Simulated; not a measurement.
**Phonon calculation, with input and output: CsI (part 1 of 2)**

CsI (2 atoms in the cell), computed with DFT, LDA, plane waves, PAW, no spin polarisation.

The structure derives from a Materials Project entry.

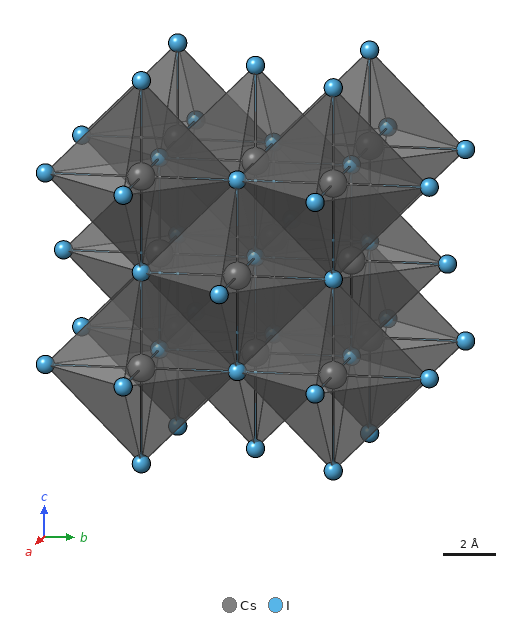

*The structure (polyhedral view of the cell 4 times as large as that of the calculation, set on its symmetry axes, seen slightly off an axis; polyhedra are completed across the faces of the cell). An atom can appear more than once, as a periodic image.*

## Input
```yaml
crystal:
  lattice:
    - [0.0, 3.81879905783, 3.81879905783]
    - [3.81879905783, 0.0, 3.81879905783]
    - [3.81879905783, 3.81879905783, 0.0]
  atoms:
    - { symbol: Cs, position: [0.0, 0.0, 0.0] }
    - { symbol: I, position: [0.5, 0.5, 0.5] }
kpoints:
  mp_grid: { grid: [6, 6, 6] }
scf:
  occupations: { method: fixed }
  convergence: { dr2_threshold: 0.0001 }
hamiltonian:
  xc: lda
  pseudopotentials: { kind: paw }
phonons:
  qmesh: [2, 2, 2]
  qpath:
    path:
      - [0.0, 0.0, 0.0]
      - [0.5, 0.0, 0.5]
      - [0.625, 0.25, 0.625]
      - [0.375, 0.375, 0.75]
      - [0.0, 0.0, 0.0]
      - [0.5, 0.5, 0.5]
      - [0.5, 0.25, 0.75]
      - [0.5, 0.0, 0.5]
    npoints: 6
  temperatures: { t_min: 0, t_max: 1000, t_step: 100 }
```

Hardware: 1 thread of Arm Neoverse V2, 24 GiB of memory available, shared host.

Launched with:
```bash
dft run input.yaml --threads 1 --pin off --max-ram 3072MiB --backend cpu --events-out ev --progress --plain --runs-dir out
```

## What the program printed
```
Engine: dft, aarch64-unknown-linux-gnu
Pseudopotentials: kind: paw
Pseudopotential: Cs, paw, valence charge 9, recommended cutoff 420 eV (normal), Cs.paw
Pseudopotential: I, paw, valence charge 17, recommended cutoff 420 eV (normal), I.paw
Functional definition: SPW92
  exchange = slater_x
  correlation = pw_c
Crystal: 4 atoms, lattice volume = 222.762 Å³
Basis set: ecut = 420 eV, 4309 PW (Γ), FFT grids on a1, a2, −a1+a2+a3
Bands: 32, of which v1, the nominal top of the filled ones, is band 26 counted from 1 (25 counted from 0)
Symmetry: 32 space group operations
k-points: 20 of 108
Non-local potential: Cs, projectors of the file, l = 0: 3, l = 1: 2, l = 2: 2, l = 3: 2
Non-local potential: I, projectors of the file, l = 0: 2, l = 1: 2, l = 2: 2, l = 3: 2
PAW form: soft (Blöchl's): semilocal exchange-correlation on the pseudo side does not see the compensation charge
PAW frozen core: Cs, regenerated for the run's functional, and the local potential with it (the file was generated under x = pbe(κ = 0.804, μ = 0.2195149727645171), c = pbe(β = 0.06672455060314922))
PAW frozen core: I, regenerated for the run's functional, and the local potential with it (the file was generated under x = pbe(κ = 0.804, μ = 0.2195149727645171), c = pbe(β = 0.06672455060314922))
PAW one-centre angular grid: Cs, 194 points (default); XC on 64 Gauss nodes
PAW one-centre angular grid: I, 590 points (default); XC on 64 Gauss nodes
Initial density: handed on by an earlier stage of this run
Initial wavefunctions: those handed on with the density
Functional: x = slater, c = lda
SCF iter   1: F=—  HF=-25727.620204 eV  |F-HF|=—  |Δ(HF+E_count)|=         —  Δρ=1.94e-7  dr2=3.54e-11  ethr=1.20e-12  ⟨swp⟩=3.0  Hψ=1886  notcnv=0
preconditioner: auto → Resta (q_TF=auto, 2.141 Å⁻¹)  ε∞=2.6  [insulator: Δε(μ)=3.674 eV  Ē_g=10.286 eV  n_scr=36 (ndim 8)  ℏωp=13.2 eV  f_vac=0.149  ε∞_Penn≈2.6]
SCF iter   2: F=-25727.620204 eV  HF=-25727.620204 eV  |F-HF|=1.46e-11  |Δ(HF+E_count)|=  3.64e-12  Δρ=8.91e-8  dr2=8.49e-12  ethr=1.00e-12  ⟨swp⟩=4.0  Hψ=1945  notcnv=0
SCF 1 converged in 2 iterations: F = -25727.620204 eV  dr2 = 8.49e-12
  greatest PAW one-centre occupation: 1.000 electrons in one spin orbital (limit 2), on the I atom at site 3 (counted from 0), in its partial waves of l = 2
Crystal: 2 atoms, lattice volume = 111.381 Å³
Basis set: ecut = 420 eV, 2109 PW (Γ), exchange–correlation on 80×80×80 points (8 copies of the dense FFT grid, shifted against one another)
Bands: 17, of which v1, the nominal top of the filled ones, is band 13 counted from 1 (12 counted from 0)
Symmetry: 48 space group operations
k-points: 30 of 216 (irreducible under 8 space group operations, time reversal used)
Initial density: read from a saved state, or passed on in memory by an earlier SCF of this step, an earlier step, the calling program or the single point that the run made first
Initial wavefunctions: pseudopotential atomic-orbital guess
iter 1 solved again at ethr=7.20e-7 eV; its pass at ethr=3.10e-3 eV (dr2=1.87e-4 eV) is discarded
SCF iter   1: F=—  HF=-12863.810101 eV  |F-HF|=—  |Δ(HF+E_count)|=         —  Δρ=1.13e-6  dr2=3.65e-9  ethr=7.20e-7  ⟨swp⟩=3.3  Hψ=3717  notcnv=0  defer=58
eigensolver tolerance schedule: the retry pair's looser diagonalisation over-reported the residual by 51304.23 of it (diagonalisation noise at an unbounded share of the residual, at the tolerance the schedule requests for it); recorded, not acted on — ethr = c·dr2/N_el stays at c = 1.0e-1
preconditioner: auto → none  [insulator: Δε(μ)=3.674 eV  Ē_g=10.622 eV  n_scr=14 (ndim 8)  ℏωp=13.2 eV  f_vac=0.149  ε∞_Penn≈2.5]
SCF iter   2: F=—  HF=-12863.810102 eV  |F-HF|=—  |Δ(HF+E_count)|=   1.03e-6  Δρ=1.25e-6  dr2=4.55e-9  ethr=1.40e-11  ⟨swp⟩=3.7  Hψ=1233  notcnv=0  defer=56
SCF iter   3: F=—  HF=-12863.810102 eV  |F-HF|=—  |Δ(HF+E_count)|=   1.40e-9  Δρ=6.05e-7  dr2=9.99e-10  ethr=1.40e-11  ⟨swp⟩=2.0  Hψ=596  notcnv=0  defer=56
SCF iter   4: F=—  HF=-12863.810102 eV  |F-HF|=—  |Δ(HF+E_count)|=  2.40e-10  Δρ=3.87e-7  dr2=4.10e-10  ethr=3.84e-12  ⟨swp⟩=1.1  Hψ=512  notcnv=0  defer=56
SCF iter   5: F=-12863.810102 eV  HF=-12863.810102 eV  |F-HF|=5.82e-11  |Δ(HF+E_count)|=  1.20e-10  Δρ=1.63e-7  dr2=6.88e-11  ethr=1.00e-12  ⟨swp⟩=7.0  Hψ=2400  notcnv=0
SCF 2 converged in 5 iterations: F = -12863.810102 eV  dr2 = 6.88e-11
  greatest PAW one-centre occupation: 1.000 electrons in one spin orbital (limit 2), on the I atom at site 1 (counted from 0), in its partial waves of l = 2
NSCF: frozen V_eff on 2 k-points
DFPT response loops at Γ: preconditioner auto → none (the input reference at scf.mixing.eps_inf says where Resta's filter doesn't serve); β = 0.50; Broyden in place of MSR1
Symmetry: 2 space group operations
k-points: 34 of 108 (time reversal used)
iter 1 solved again at ethr=1.35e-8 eV; its pass at ethr=3.10e-3 eV (dr2=7.01e-6 eV) is discarded
SCF iter   1: F=—  HF=-25727.620207 eV  |F-HF|=—  |Δ(HF+E_count)|=         —  Δρ=4.21e-5  dr2=1.18e-5  ethr=1.35e-8  ⟨swp⟩=3.1  Hψ=4426  notcnv=0  defer=60
preconditioner: auto → Resta (q_TF=auto, 2.141 Å⁻¹)  ε∞=2.6  [insulator: Δε(μ)=3.674 eV  Ē_g=10.287 eV  n_scr=36 (ndim 8)  ℏωp=13.2 eV  f_vac=0.148  ε∞_Penn≈2.6]
SCF iter   2: F=—  HF=-25727.620204 eV  |F-HF|=—  |Δ(HF+E_count)|=   3.16e-6  Δρ=1.51e-5  dr2=1.21e-6  ethr=1.35e-8  ⟨swp⟩=2.0  Hψ=1439  notcnv=0  defer=57
SCF iter   3: F=—  HF=-25727.620201 eV  |F-HF|=—  |Δ(HF+E_count)|=   3.09e-6  Δρ=3.46e-6  dr2=4.77e-8  ethr=2.32e-9  ⟨swp⟩=2.0  Hψ=1399  notcnv=0  defer=57
SCF iter   4: F=—  HF=-25727.620201 eV  |F-HF|=—  |Δ(HF+E_count)|=   1.30e-8  Δρ=1.06e-6  dr2=3.81e-9  ethr=9.17e-11  ⟨swp⟩=2.1  Hψ=1540  notcnv=0  defer=57
SCF iter   5: F=—  HF=-25727.620201 eV  |F-HF|=—  |Δ(HF+E_count)|=  5.46e-11  Δρ=2.83e-7  dr2=1.64e-10  ethr=7.32e-12  ⟨swp⟩=2.4  Hψ=1841  notcnv=0  defer=57
SCF iter   6: F=—  HF=-25727.620201 eV  |F-HF|=—  |Δ(HF+E_count)|=  8.37e-11  Δρ=6.09e-8  dr2=7.96e-12  ethr=1.00e-12  ⟨swp⟩=2.0  Hψ=1866  notcnv=0  defer=57
SCF iter   7: F=-25727.620201 eV  HF=-25727.620201 eV  |F-HF|=7.28e-12  |Δ(HF+E_count)|=  7.28e-12  Δρ=1.69e-8  dr2=6.16e-13  ethr=1.00e-12  ⟨swp⟩=5.1  Hψ=4360  notcnv=0
SCF 3 converged in 7 iterations: F = -25727.620201 eV  dr2 = 6.16e-13
iter 1 solved again at ethr=8.88e-8 eV; its pass at ethr=3.10e-3 eV (dr2=4.62e-5 eV) is discarded
SCF iter   1: F=—  HF=-25727.620208 eV  |F-HF|=—  |Δ(HF+E_count)|=         —  Δρ=7.38e-5  dr2=1.12e-5  ethr=8.88e-8  ⟨swp⟩=3.0  Hψ=4588  notcnv=0  defer=102
SCF iter   2: F=—  HF=-25727.620203 eV  |F-HF|=—  |Δ(HF+E_count)|=   4.35e-6  Δρ=3.17e-5  dr2=6.76e-7  ethr=2.15e-8  ⟨swp⟩=2.0  Hψ=1849  notcnv=0  defer=57
SCF iter   3: F=—  HF=-25727.620201 eV  |F-HF|=—  |Δ(HF+E_count)|=   2.41e-6  Δρ=1.20e-5  dr2=7.44e-8  ethr=1.30e-9  ⟨swp⟩=2.1  Hψ=1816  notcnv=0  defer=59
SCF iter   4: F=—  HF=-25727.620201 eV  |F-HF|=—  |Δ(HF+E_count)|=   4.72e-9  Δρ=9.76e-7  dr2=3.59e-9  ethr=1.43e-10  ⟨swp⟩=2.0  Hψ=1480  notcnv=0  defer=59
SCF iter   5: F=—  HF=-25727.620201 eV  |F-HF|=—  |Δ(HF+E_count)|=  2.18e-10  Δρ=3.52e-7  dr2=3.34e-10  ethr=6.90e-12  ⟨swp⟩=2.0  Hψ=1878  notcnv=0  defer=59
SCF iter   6: F=—  HF=-25727.620201 eV  |F-HF|=—  |Δ(HF+E_count)|=  5.82e-11  Δρ=1.18e-7  dr2=2.14e-11  ethr=1.00e-12  ⟨swp⟩=2.1  Hψ=1902  notcnv=0  defer=59
SCF iter   7: F=-25727.620201 eV  HF=-25727.620201 eV  |F-HF|=7.28e-12  |Δ(HF+E_count)|=  1.46e-11  Δρ=1.00e-8  dr2=4.01e-13  ethr=1.00e-12  ⟨swp⟩=5.1  Hψ=4367  notcnv=0
SCF 4 converged in 7 iterations: F = -25727.620201 eV  dr2 = 4.01e-13
Basis set: ecut = 420 eV, 4295 PW (Γ), FFT grids on a1, a2, −a2+a3
Symmetry: 24 space group operations
k-points: 16 of 108
SCF iter   1: F=—  HF=-25727.620204 eV  |F-HF|=—  |Δ(HF+E_count)|=         —  Δρ=2.20e-7  dr2=5.55e-11  ethr=1.20e-12  ⟨swp⟩=3.0  Hψ=1509  notcnv=0
preconditioner: auto → Resta (q_TF=auto, 2.141 Å⁻¹)  ε∞=2.6  [insulator: Δε(μ)=3.674 eV  Ē_g=10.290 eV  n_scr=36 (ndim 8)  ℏωp=13.2 eV  f_vac=0.148  ε∞_Penn≈2.6]
SCF iter   2: F=-25727.620204 eV  HF=-25727.620204 eV  |F-HF|=3.64e-12  |Δ(HF+E_count)|=  1.82e-11  Δρ=1.01e-7  dr2=1.03e-11  ethr=1.00e-12  ⟨swp⟩=4.0  Hψ=1662  notcnv=0
SCF 5 converged in 2 iterations: F = -25727.620204 eV  dr2 = 1.03e-11
iter 1 solved again at ethr=1.05e-8 eV; its pass at ethr=3.10e-3 eV (dr2=5.44e-6 eV) is discarded
SCF iter   1: F=—  HF=-25727.620206 eV  |F-HF|=—  |Δ(HF+E_count)|=         —  Δρ=3.96e-5  dr2=7.71e-6  ethr=1.05e-8  ⟨swp⟩=3.0  Hψ=4460  notcnv=0  defer=60
preconditioner: auto → Resta (q_TF=auto, 2.141 Å⁻¹)  ε∞=2.6  [insulator: Δε(μ)=3.674 eV  Ē_g=10.291 eV  n_scr=36 (ndim 8)  ℏωp=13.2 eV  f_vac=0.148  ε∞_Penn≈2.6]
SCF iter   2: F=—  HF=-25727.620200 eV  |F-HF|=—  |Δ(HF+E_count)|=   5.50e-6  Δρ=1.56e-5  dr2=1.23e-6  ethr=1.05e-8  ⟨swp⟩=2.0  Hψ=1245  notcnv=0  defer=59
SCF iter   3: F=—  HF=-25727.620201 eV  |F-HF|=—  |Δ(HF+E_count)|=   3.62e-7  Δρ=2.60e-6  dr2=2.16e-8  ethr=2.36e-9  ⟨swp⟩=2.0  Hψ=1417  notcnv=0  defer=60
SCF iter   4: F=—  HF=-25727.620201 eV  |F-HF|=—  |Δ(HF+E_count)|=   1.99e-9  Δρ=5.70e-7  dr2=1.14e-9  ethr=4.16e-11  ⟨swp⟩=2.0  Hψ=1447  notcnv=0  defer=60
SCF iter   5: F=—  HF=-25727.620201 eV  |F-HF|=—  |Δ(HF+E_count)|=  3.13e-10  Δρ=1.76e-7  dr2=8.21e-11  ethr=2.19e-12  ⟨swp⟩=2.1  Hψ=1836  notcnv=0  defer=60
SCF iter   6: F=—  HF=-25727.620201 eV  |F-HF|=—  |Δ(HF+E_count)|=  2.91e-11  Δρ=6.41e-8  dr2=1.16e-11  ethr=1.00e-12  ⟨swp⟩=6.2  Hψ=4955  notcnv=0
SCF iter   7: F=-25727.620201 eV  HF=-25727.620201 eV  |F-HF|=1.09e-11  |Δ(HF+E_count)|=  7.28e-12  Δρ=9.57e-9  dr2=3.03e-13  ethr=1.00e-12  ⟨swp⟩=5.5  Hψ=4382  notcnv=0
SCF 6 converged in 7 iterations: F = -25727.620201 eV  dr2 = 3.03e-13
iter 1 solved again at ethr=8.63e-8 eV; its pass at ethr=3.10e-3 eV (dr2=4.49e-5 eV) is discarded
```

Cost: the run behind this took 95 s (wall time) on one thread of Arm Neoverse V2. The machine was shared with other jobs. The program was a development build.
